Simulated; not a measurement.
Cell and atoms:

```
Hf Mo
1.0
     3.34241    0.00000    0.00000
     0.00000    4.94493    0.00000
     0.00000    0.00000    4.44701
Hf Mo
2 2
Direct
  0.00000 0.00000 0.00000
  0.50000 0.50000 0.00000
  0.50000 0.00000 0.50000
  0.00000 0.50000 0.50000
```

Say what kind of structure these coordinates give.

Answer. The stoichiometry is HfMo. It belongs to space group Cmmm (No. 65) and has a base-centred orthorhombic lattice. One cell contains 2 Hf, 2 Mo, 4 atoms in all. Hf is surrounded by four Mo and four Hf in a distorted cubic arrangement (2.78 Å to Mo, 2.98 Å to Hf). Mo bonds to four Hf and four Mo in a distorted cubic arrangement (2.78 Å to Hf, 2.98 Å to Mo). Not all metal-metal contacts are counted. The bonds build a three-dimensional framework.

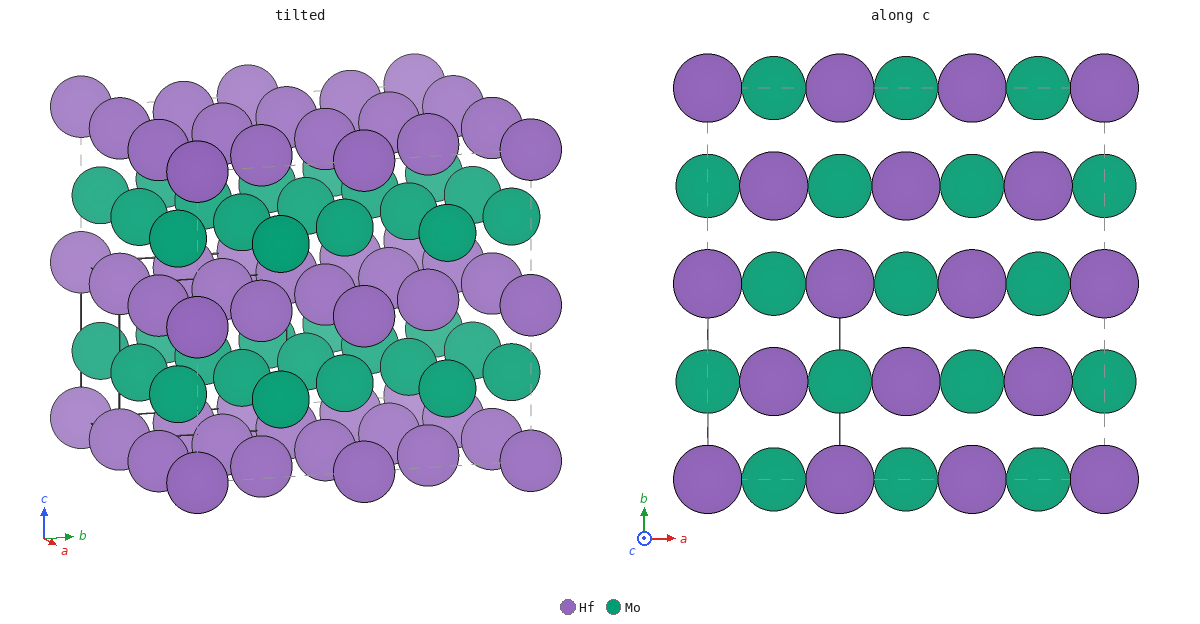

Crystal structure, spheres-only style, seen slightly off an axis and along the c axis. The picture spans 3×2×2 cells, one conventional unit cell being drawn with solid lines. Colours: hafnium purple, molybdenum teal.

Starting structure: a structure listed in the Materials Project. Earlier steps of the study may have refined or changed the cell and positions. It was the input of a calculation with the program.

At this level of theory the cell isn't at rest (stretched, at -11 GPa), so its distances can differ from those at equilibrium, the more so the softer the solid.

Run time: the LDA single point behind this (2 atoms in its input) took 1.7 s (wall time) on one thread (processor not recorded). The program was a development build.
